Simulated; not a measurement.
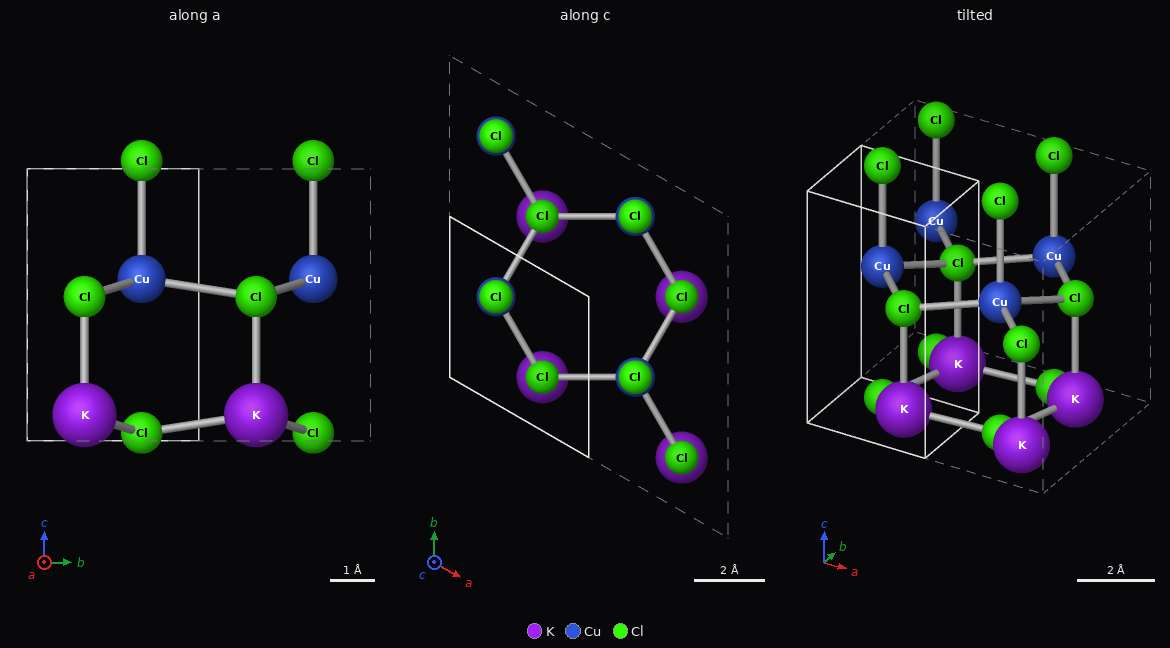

A ball-and-stick rendering, viewed along the a axis, along the c axis and slightly off an axis. A 2×2×1 array of cells is drawn; the conventional unit cell has the solid edges. Cell: a = 4.605 Å, b = 4.605 Å, c = 6.322 Å, α = 90.00°, β = 90.00°, γ = 120.00°.

What is this?

The formula is KCuCl2. Space group: P3m1 (No. 156). Lattice: primitive hexagonal. Counting shared atoms by their share gives 1 K, 1 Cu, 2 Cl, or 4 atoms. The numbers of neighbours within bonding distance are K 4, Cu 4 and Cl 4.

Starting structure: a structure listed in the Materials Project, with elements exchanged, so it need not be a known form of the compound. Earlier steps of the study may have refined or changed the cell and positions. It was set up as input for a calculation with the program.

The PBE cell relaxation behind this (8 atoms in its input) was stopped at its time limit after 2.7 min of wall time on one thread of AMD EPYC 7R43 (Zen 3), with a peak memory of 0.98 GiB. The host was shared, and the program was a development build.
